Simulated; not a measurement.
# H_O in SnO2 (P4_2/mnm), charge +1

Aim: the structure, spin and electronic states of H_O in SnO2 (P4_2/mnm) with charge +1. The model is a cell of 72 host atoms with 1 O taken out and 1 H put in.

Program: an electronic-structure code. Level of theory: plane-wave PAW DFT, PBEsol and r2SCAN; relaxation and single points of a defect supercell at fixed charge in a uniform background. Results are calculated unless marked as measured.

### 1. Set-up

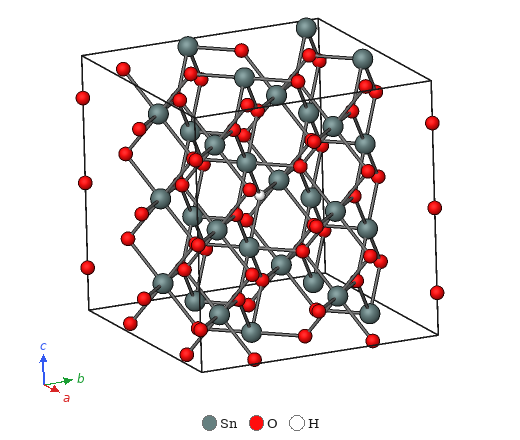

The starting structure, seen from a free direction (tin teal, oxygen red, hydrogen white). Bonds to atoms that aren't drawn are left out. Some periodic images of atoms are drawn too.

The cell holds 72 atoms: 24 Sn, 47 O and 1 H. Its edges and angles: a = 9.537 Å, b = 9.538 Å, c = 9.634 Å, α = 90.0°, β = 90.0°, γ = 90.0°. It derives from SnO2 (space group P4_2/mnm). Nearest the centre at fractional (0.403, 0.597, 0.500): H28 at 0.00 Å, Sn25 at 2.07 Å, Sn68 at 2.07 Å, Sn62 at 2.07 Å, O47 at 2.61 Å, O69 at 2.92 Å, O63 at 2.92 Å, O33 at 2.92 Å. The cell carries charge +1.

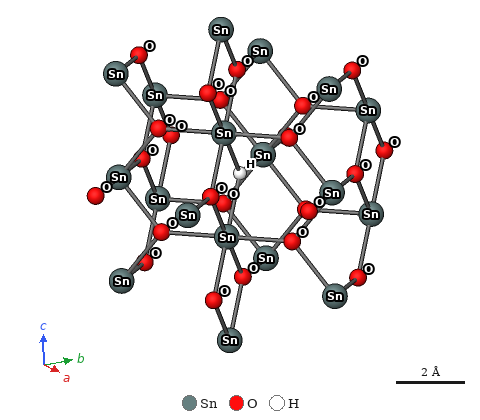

The atoms within 5 Å of the centre.

As a file:

```xyz
72
Lattice="9.5366 0.0000 0.0000 0.0000 9.5379 0.0000 0.0000 0.0000 9.6341" Properties=species:S:1:pos:R:3 pbc="T T T"
Sn    2.3841    2.3845    1.6057
Sn    0.0000    0.0000    0.0000
O     1.4603    1.4609    0.0000
O     3.8444    0.9235    1.6057
O     0.9239    3.8454    1.6057
O     3.3080    3.3080    0.0000
Sn    2.3841    2.3845    4.8171
Sn    0.0000    0.0000    3.2114
O     1.4603    1.4609    3.2114
O     3.8444    0.9235    4.8171
O     0.9239    3.8454    4.8171
O     3.3080    3.3080    3.2114
Sn    2.3841    2.3845    8.0284
Sn    0.0000    0.0000    6.4228
O     1.4603    1.4609    6.4228
O     3.8444    0.9235    8.0284
O     0.9239    3.8454    8.0284
O     3.3080    3.3080    6.4228
Sn    2.3841    7.1534    1.6057
Sn    0.0000    4.7689    0.0000
O     1.4603    6.2299    0.0000
O     3.8444    5.6925    1.6057
O     0.9239    8.6143    1.6057
O     3.3080    8.0770    0.0000
Sn    2.3841    7.1534    4.8171
Sn    0.0000    4.7689    3.2114
O     1.4603    6.2299    3.2114
H     3.8444    5.6925    4.8171
O     0.9239    8.6143    4.8171
O     3.3080    8.0770    3.2114
Sn    2.3841    7.1534    8.0284
Sn    0.0000    4.7689    6.4228
O     1.4603    6.2299    6.4228
O     3.8444    5.6925    8.0284
O     0.9239    8.6143    8.0284
O     3.3080    8.0770    6.4228
Sn    7.1524    2.3845    1.6057
Sn    4.7683    0.0000    0.0000
O     6.2286    1.4609    0.0000
O     8.6127    0.9235    1.6057
O     5.6921    3.8454    1.6057
O     8.0763    3.3080    0.0000
Sn    7.1524    2.3845    4.8171
Sn    4.7683    0.0000    3.2114
O     6.2286    1.4609    3.2114
O     8.6127    0.9235    4.8171
O     5.6921    3.8454    4.8171
O     8.0763    3.3080    3.2114
Sn    7.1524    2.3845    8.0284
Sn    4.7683    0.0000    6.4228
O     6.2286    1.4609    6.4228
O     8.6127    0.9235    8.0284
O     5.6921    3.8454    8.0284
O     8.0763    3.3080    6.4228
Sn    7.1524    7.1534    1.6057
Sn    4.7683    4.7689    0.0000
O     6.2286    6.2299    0.0000
O     8.6127    5.6925    1.6057
O     5.6921    8.6143    1.6057
O     8.0763    8.0770    0.0000
Sn    7.1524    7.1534    4.8171
Sn    4.7683    4.7689    3.2114
O     6.2286    6.2299    3.2114
O     8.6127    5.6925    4.8171
O     5.6921    8.6143    4.8171
O     8.0763    8.0770    3.2114
Sn    7.1524    7.1534    8.0284
Sn    4.7683    4.7689    6.4228
O     6.2286    6.2299    6.4228
O     8.6127    5.6925    8.0284
O     5.6921    8.6143    8.0284
O     8.0763    8.0770    6.4228
```

Screening for the image-charge correction: ε∞ = (4.60, 4.60, 4.91), ε0 = (13.48, 13.48, 10.41), from a response run on this crystal (DFPT, PBEsol) at that run's own cell.

The cell's shortest repeat is 9.5 Å.

### 2. Geometry, PBEsol

Random displacements of about 0.05 Å break the site symmetry at the start, so that the relaxation can reach a distorted minimum if there is one. Forces are taken at one point at (¼, ¼, ¼). The cell holds 1 electron fewer than the neutral one, with a uniform background that keeps it neutral on the whole.

qp1.relax/input.yaml

```yaml
crystal:
  lattice:
    - [4.76829321, 0.0, 0.0]
    - [0.0, 4.76893569, 0.0]
    - [0.0, 0.0, 3.21137958]
  atoms:
    - { symbol: Sn, position: [0.5, 0.5, 0.5] }
    - { symbol: Sn, position: [0.0, 0.0, 0.0] }
    - { symbol: O, position: [0.3062512, 0.30634092, 0.0] }
    - { symbol: O, position: [0.8062512, 0.19365908, 0.5] }
    - { symbol: O, position: [0.1937488, 0.80634092, 0.5] }
    - { symbol: O, position: [0.6937488, 0.69365908, 0.0] }
  supercell: [2, 2, 3]
  defects: [{ substitution: { at: 27, symbol: H } }]
total_charge: 1
basis:
  ecutwfc: 420
  xc_grid: 2
hamiltonian:
  xc: pbesol
  pseudopotentials: { kind: paw, paw: { folder: soft_1 }, xc_functional: pbe }
kpoints:
  mp_grid: { grid: [1, 1, 1], shift: [0.25, 0.25, 0.25] }
scf:
  occupations: { method: fixed }
  max_iter: 60
output:
  forces: true
  charged_corrections: { epsilon: [4.6, 4.6, 4.91], static_epsilon: [13.48, 13.48, 10.41] }
relax:
  f_tol: 0.02
  max_steps: 80
  random_displacement: { amplitude: 0.05, seed: 1099 }
checkpoint:
  write: "../qp1.relax.run"
  compress: false
  write_wavefunctions: true
  write_every: 100000
```

Started as:

```bash
dft run input.yaml --threads 4 --pin off --max-ram 15073MiB --backend cpu --events-out ev --progress --plain --runs-dir out
```

Numbers of over 12 decimals in the logs are rounded to 6 here.

Output:

```text
[... repeated set-up lines and file paths are left out, and long positions are rounded to six places ...]
Engine: dft, aarch64-unknown-linux-gnu
Pseudopotentials: kind: paw
Pseudopotential: Sn, paw, valence charge 14, recommended cutoff 420 eV (normal), soft_1/Sn.paw
Pseudopotential: O, paw, valence charge 6, recommended cutoff 420 eV (normal), soft_1/O.paw
Pseudopotential: H, paw, valence charge 1, recommended cutoff 420 eV (normal), soft_1/H.paw
Functional definition: PBEsol
  exchange = pbesol_x
  correlation = pbesol_c
Crystal: 72 atoms, lattice volume = 876.309 Å³
Basis set: ecut = 420 eV, 17113 PW (Γ), exchange–correlation on 128×128×144 points (8 copies of the dense FFT grid, shifted against one another)
Bands: 381, of which v1, the nominal top of the filled ones, is band 309 counted from 1 (308 counted from 0)
Symmetry: 1 space group operations
k-points: 1
Non-local potential: Sn, projectors of the file, l = 0: 2, l = 1: 2, l = 2: 2, l = 3: 1
Non-local potential: O, projectors of the file, l = 0: 2, l = 1: 2, l = 2: 1
Non-local potential: H, projectors of the file, l = 0: 2, l = 1: 1
PAW form: soft (Blöchl's): semilocal exchange-correlation on the pseudo side does not see the compensation charge
PAW frozen core: Sn, regenerated for the run's functional, and the local potential with it (the file was generated under x = pbe(κ = 0.804, μ = 0.219515), c = pbe(β = 0.066725))
PAW frozen core: O, regenerated for the run's functional, and the local potential with it (the file was generated under x = pbe(κ = 0.804, μ = 0.219515), c = pbe(β = 0.066725))
PAW one-centre angular grid: Sn, 590 points (default); XC on 64 Gauss nodes
PAW one-centre angular grid: O, 110 points (default); XC on 64 Gauss nodes
PAW one-centre angular grid: H, 110 points (default); XC on 64 Gauss nodes
Initial density: superposition of atomic densities (chi_scale 0.1, normalization cell, long waves kept (reshape's long-wave potential 0.31 eV rms))
Initial wavefunctions: pseudopotential atomic-orbital guess
Functional: x = pbesol(κ = 0.804, μ = 0.123457), c = pbesol(β = 0.046)
SCF iter   1: F=—  HF=-169189.332989 eV  |F-HF|=—  |Δ(HF+E_count)|=         —  Δρ=7.08e-2  dr2=3.25e1  ethr=3.10e-3  ⟨swp⟩=4.0  Hψ=1219  notcnv=0  defer=69
preconditioner: auto → Resta (q_TF=auto, 2.574 Å⁻¹)  ε∞=3.5  [insulator: Δε(μ)=2.318 eV  Ē_g=19.776 eV  n_scr=250 (ndim 8)  ℏωp=31.2 eV  f_vac=0.000  ε∞_Penn≈3.5]
SCF iter   2: F=—  HF=-169182.508450 eV  |F-HF|=—  |Δ(HF+E_count)|=    6.82e0  Δρ=3.54e-2  dr2=6.05e0  ethr=3.10e-3  ⟨swp⟩=3.0  Hψ=724  notcnv=0  defer=69
SCF iter   3: F=—  HF=-169181.506380 eV  |F-HF|=—  |Δ(HF+E_count)|=    1.00e0  Δρ=1.06e-2  dr2=9.62e-1  ethr=9.80e-4  ⟨swp⟩=3.0  Hψ=625  notcnv=0  defer=69
SCF iter   4: F=—  HF=-169181.389950 eV  |F-HF|=—  |Δ(HF+E_count)|=   1.16e-1  Δρ=2.50e-3  dr2=4.13e-2  ethr=1.56e-4  ⟨swp⟩=3.0  Hψ=499  notcnv=0  defer=70
SCF iter   5: F=—  HF=-169181.411364 eV  |F-HF|=—  |Δ(HF+E_count)|=   2.14e-2  Δρ=1.28e-3  dr2=1.17e-2  ethr=6.68e-6  ⟨swp⟩=2.0  Hψ=500  notcnv=0  defer=70
SCF iter   6: F=—  HF=-169181.412532 eV  |F-HF|=—  |Δ(HF+E_count)|=   1.17e-3  Δρ=6.14e-4  dr2=2.71e-3  ethr=1.89e-6  ⟨swp⟩=2.0  Hψ=505  notcnv=0  defer=70
SCF iter   7: F=—  HF=-169181.413925 eV  |F-HF|=—  |Δ(HF+E_count)|=   1.39e-3  Δρ=1.89e-4  dr2=2.82e-4  ethr=4.39e-7  ⟨swp⟩=2.0  Hψ=500  notcnv=0  defer=65
SCF iter   8: F=—  HF=-169181.414005 eV  |F-HF|=—  |Δ(HF+E_count)|=   7.91e-5  Δρ=8.92e-5  dr2=6.21e-5  ethr=4.57e-8  ⟨swp⟩=2.0  Hψ=503  notcnv=0  defer=70
SCF iter   9: F=-169181.414006 eV  HF=-169181.414004 eV  |F-HF|=1.35e-6  |Δ(HF+E_count)|=   2.86e-7  Δρ=1.67e-5  dr2=2.39e-6  ethr=1.62e-9  ⟨swp⟩=3.0  Hψ=1272  notcnv=0
SCF 1 converged in 9 iterations: F = -169181.414006 eV  dr2 = 2.39e-6
  greatest PAW one-centre occupation: 0.997 electrons in one spin orbital (limit 2), on the Sn atom at site 12 (counted from 0), in its partial waves of l = 2
relax step   1: F+E_penalty+E_count = -169181.41400559 eV  Δ(F+E_penalty+E_count) = +0.000e0 eV  max|allowed force component| = 1.854e0 eV/Å  Δτ_max = 0.0000 Å  (9 SCF iters, dr2 threshold 1.00e-5 eV, accepted)
[... the SCF cycles and remarks between the steps are left out from here to the last step ...]
relax step   2: F+E_penalty+E_count = -169182.96939225 eV  Δ(F+E_penalty+E_count) = -1.555e0 eV  max|allowed force component| = 1.088e0 eV/Å  Δτ_max = 0.1500 Å  (7 SCF iters, dr2 threshold 1.00e-4 eV, accepted)
relax step   3: F+E_penalty+E_count = -169183.18554055 eV  Δ(F+E_penalty+E_count) = -2.161e-1 eV  max|allowed force component| = 3.617e-1 eV/Å  Δτ_max = 0.1933 Å  (6 SCF iters, dr2 threshold 7.40e-5 eV, accepted)
relax step   4: F+E_penalty+E_count = -169183.24561294 eV  Δ(F+E_penalty+E_count) = -6.007e-2 eV  max|allowed force component| = 1.627e-1 eV/Å  Δτ_max = 0.1260 Å  (6 SCF iters, dr2 threshold 1.45e-5 eV, accepted)
relax step   5: F+E_penalty+E_count = -169183.25697686 eV  Δ(F+E_penalty+E_count) = -1.136e-2 eV  max|allowed force component| = 2.283e-2 eV/Å  Δτ_max = 0.0450 Å  (6 SCF iters, dr2 threshold 2.93e-6 eV, accepted)
SCF iter   1: F=—  HF=-169183.256794 eV  |F-HF|=—  |Δ(HF+E_count)|=         —  Δρ=3.64e-4  dr2=8.71e-4  ethr=1.93e-6  ⟨swp⟩=5.0  Hψ=721  notcnv=0  defer=70
SCF iter   2: F=—  HF=-169183.256589 eV  |F-HF|=—  |Δ(HF+E_count)|=   2.05e-4  Δρ=1.81e-4  dr2=2.03e-4  ethr=1.41e-7  ⟨swp⟩=2.0  Hψ=701  notcnv=0  defer=67
SCF iter   3: F=—  HF=-169183.256549 eV  |F-HF|=—  |Δ(HF+E_count)|=   3.98e-5  Δρ=7.31e-5  dr2=3.84e-5  ethr=3.29e-8  ⟨swp⟩=3.0  Hψ=621  notcnv=0  defer=65
SCF iter   4: F=—  HF=-169183.257450 eV  |F-HF|=—  |Δ(HF+E_count)|=   9.01e-4  Δρ=2.15e-5  dr2=3.69e-6  ethr=6.21e-9  ⟨swp⟩=2.0  Hψ=625  notcnv=0  defer=65
SCF iter   5: F=—  HF=-169183.257450 eV  |F-HF|=—  |Δ(HF+E_count)|=   4.44e-7  Δρ=6.76e-6  dr2=3.69e-7  ethr=5.98e-10  ⟨swp⟩=2.0  Hψ=625  notcnv=0  defer=65
SCF iter   6: F=-169183.257450 eV  HF=-169183.257450 eV  |F-HF|=2.33e-8  |Δ(HF+E_count)|=   3.21e-8  Δρ=3.05e-6  dr2=6.86e-8  ethr=1.62e-11  ⟨swp⟩=5.0  Hψ=1149  notcnv=0
SCF 6 converged in 6 iterations: F = -169183.257450 eV  dr2 = 6.86e-8
relax step   6: F+E_penalty+E_count = -169183.25744979 eV  Δ(F+E_penalty+E_count) = -4.729e-4 eV  max|allowed force component| = 3.554e-3 eV/Å  Δτ_max = 0.0102 Å  (6 SCF iters, accepted)
NSCF: frozen V_eff on 1 k-points
the band table was solved once a step of the walk had ended and its energy, with any forces and stress, was formed, with the checks that follow a solve (1666 applications of the Hamiltonian). They found nothing against the state; [...]
SCF converged after 6 iterations
Free energy (F): -169183.257450 eV
Harris-Foulkes:  -169183.257450 eV  (|F-HF|=2.33e-8)
Internal energy: -169183.257450 eV  (E = F + TS)
E sigma→0 (E₀):  -169183.257450 eV
Fermi energy:    8.870147 eV
--- Per-component energies (eV) ---
  E_band       = -1662.133841
  E_kinetic    = 12008.393528
  E_local      = -38512.671551  (includes V_loc(G=0)·N_el)
  E_nonlocal   = 6015.849781
  E_hartree    = 17472.670081
  E_xc         = -6289.124369
  E_vxc        = -6169.397859  (∫ρ·V_xc dr)
  E_paw        = -110591.946234  (= ΣΔE_a)
  E_vpaw       = -9949.696194  (= ΣTr[D̂ρ^β])
  E_aug_tail   = 0.045045  (compensation charges beyond the density's cutoff)
  E_ewald      = -49294.968412
  E_core_change = 8.494681  (= ΣΔE_core)
  E_smearing   = -0.000000  (= −TS)
  E_closure    = 0.000000  (closes the sum)
  E_deformation_potential = 17.442120  (in the stress; not in F)
  Σ components = -169183.257450   (vs F -169183.257450, Δ=0.00e0)
--- Forces (eV/Å), atoms counted from 1 ---
  atom   1  Sn    -0.00140773    -0.00063689    -0.00071920
  atom   2  Sn     0.00009907    -0.00032636     0.00005754
  [... 15 atoms left out ...]
  atom  18  O      0.00043305     0.00255445    -0.00163280
  [... 6 atoms left out ...]
  atom  25  Sn     0.00314764    -0.00355597     0.00008872
  [... 1 atom left out ...]
  atom  27  O     -0.00153370     0.00092106    -0.00068830
  atom  28  H     -0.00194475     0.00192247     0.00057512
  [... 4 atoms left out ...]
  atom  33  O      0.00022658    -0.00194294     0.00077616
  [... 13 atoms left out ...]
  atom  47  O     -0.00204264     0.00018299    -0.00051384
  [... 14 atoms left out ...]
  atom  62  Sn    -0.00009408    -0.00092210    -0.00199837
  atom  63  O     -0.00258264     0.00103528     0.00140156
  [... 4 atoms left out ...]
  atom  68  Sn     0.00042093     0.00223396     0.00342323
  atom  69  O      0.00100764     0.00076206    -0.00119909
  [... 3 atoms left out ...]
  max |Σ_I F_I| component: 1.32e-4 eV/Å
--- Charged-cell corrections in eV (Makov–Payne, q = +1.000 e, ε = [13.480, 13.480, 10.410]) ---
  F (periodic)     = -169183.257450  (uncorrected; the corrections below are reported, never added to it)
  E_corr1          = +0.171457  (monopole, q²α_M/2ε̄L, of the cell on which ε is isotropic)
  F Makov-Payne    = -169183.085993  (F + E_corr1; no measured alignment; for a localised charge, not one spread in a band: unchecked)
  no potential alignment in this run, which stands beside a crystal: run the host's input off dft write-host-input, and read the two finished runs by dft place-levels (neither reads a slab, a wire or a sheet, whose cell leaves a vacuum)
--- Band table (eV) ---
  k-point 0: bands = ["-11.9750", "-11.8994", "-11.8687", "-11.8335", [... 373 left out ...] "19.6738", "19.7695", "19.8225", "19.8839"]
--- Relaxed structure (6 steps of the walk, 6 accepted, 0 SCFs on fresh bases) ---
  F+E_penalty+E_count = -169183.25744979 eV   max|allowed force component| = 3.554e-3 eV/Å
  atoms:
    - { symbol: Sn, position: [0.249539, 0.249992, 0.165879] }
    - { symbol: Sn, position: [0.002080, -0.002557, -0.000649] }
    [... 15 atoms left out ...]
    - { symbol: O, position: [0.345760, 0.350300, 0.664004] }
    [... 6 atoms left out ...]
    - { symbol: Sn, position: [0.242870, 0.756651, 0.499343] }
    [... 1 atom left out ...]
    - { symbol: O, position: [0.158197, 0.648971, 0.335383] }
    - { symbol: H, position: [0.405033, 0.594472, 0.499259] }
    [... 4 atoms left out ...]
    - { symbol: O, position: [0.158476, 0.648690, 0.663214] }
    [... 13 atoms left out ...]
    - { symbol: O, position: [0.594166, 0.405424, 0.499360] }
    [... 14 atoms left out ...]
    - { symbol: Sn, position: [0.503922, 0.495493, 0.328402] }
    - { symbol: O, position: [0.649243, 0.653757, 0.334688] }
    [... 4 atoms left out ...]
    - { symbol: Sn, position: [0.504093, 0.495526, 0.670349] }
    - { symbol: O, position: [0.649393, 0.653785, 0.664061] }
    [... 3 atoms left out ...]
```

The job ended after 1.8 min (4 threads of Arm Neoverse V1, shared host; peak memory 2.1 GiB).

Relaxation path:

| step | energy less that of the first step (eV) | largest force component (eV/Å) |
| --- | --- | --- |
| 1 | 0.0000 | 1.8535 |
| 2 | -1.5554 | 1.0879 |
| 3 | -1.7715 | 0.3617 |
| 4 | -1.8316 | 0.1627 |
| 5 | -1.8430 | 0.0228 |
| 6 | -1.8434 | 0.0036 |

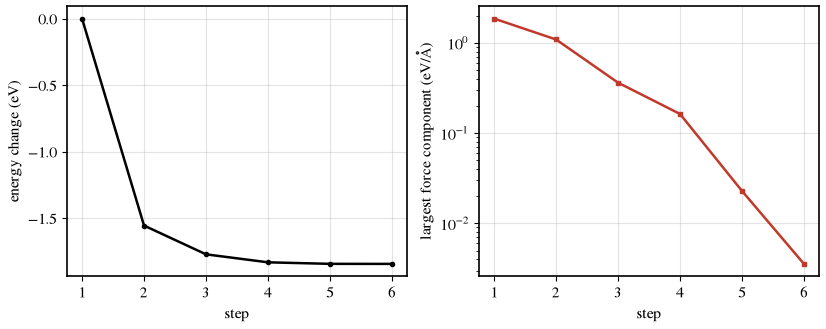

Energy and largest force along the relaxation.

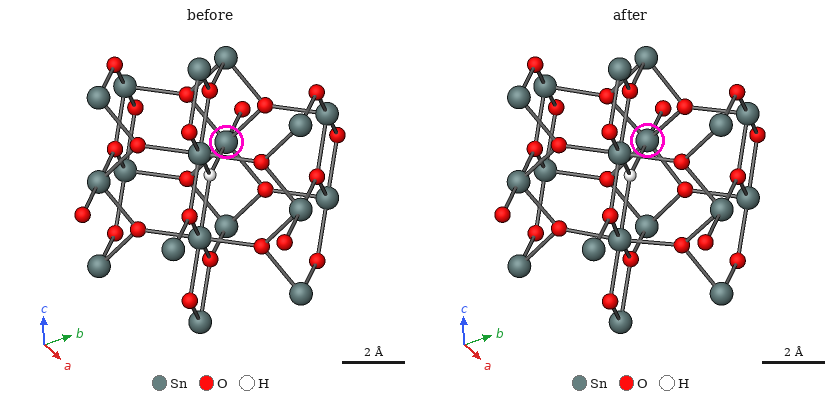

Before and after: the atoms that start within 5 Å of the centre. Sn25, which moves most, is ringed if it is among them.

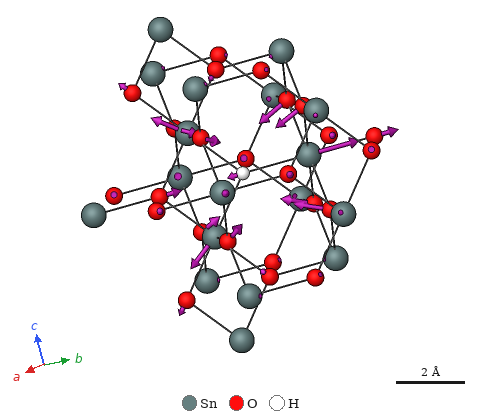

Displacements in the relaxation from the typed sites near the centre, exaggerated, the mean shift taken out; the longest in the cell stands for 0.10 Å.

The atoms that moved most (Å, from the sites as typed, ahead of the random displacement, the mean shift of all atoms taken out):

| atom | dx | dy | dz | length |
| --- | --- | --- | --- | --- |
| Sn25 | -0.068 | 0.068 | 0.000 | 0.097 |
| O33 | 0.051 | -0.038 | -0.027 | 0.069 |
| Sn68 | 0.039 | -0.038 | 0.042 | 0.068 |
| O30 | 0.037 | -0.050 | 0.027 | 0.068 |
| Sn62 | 0.037 | -0.038 | -0.041 | 0.067 |
| O27 | 0.048 | -0.035 | 0.026 | 0.065 |
| O36 | 0.034 | -0.047 | -0.026 | 0.064 |
| O18 | -0.011 | 0.038 | -0.019 | 0.044 |

The largest force component ends at 0.0036 eV/Å, within the tolerance of 0.02 eV/Å. The energy fell by 1.84 eV, counted from the randomly displaced start.

Neighbours of H28 at the end:

| atom | distance (Å) |
| --- | --- |
| Sn62 | 2.119 |
| Sn68 | 2.121 |
| Sn25 | 2.187 |
| O47 | 2.550 |
| O63 | 2.874 |
| O18 | 2.874 |
| O12 | 2.876 |
| O69 | 2.876 |
| O30 | 2.879 |
| O33 | 2.879 |
| O27 | 2.882 |
| O36 | 2.883 |

(Part 1 of 2 ends here.)

[Logs are printed without paths, hosts, clocks, repeated set-up lines and the standing remarks that a program may print on its own settings, such as how far it seeks lower states.]

[Hosts, paths, dates, database ids (printed as entryN), source tags and the programs' standing remarks are cut or masked in the printed files.]

[A defect's name tells the site on which it was built; relaxed atoms can leave that site.]

[For some hosts the program warned that the k-mesh of the response run may be too coarse for force constants and the static dielectric constant; such warnings are not shown here.]
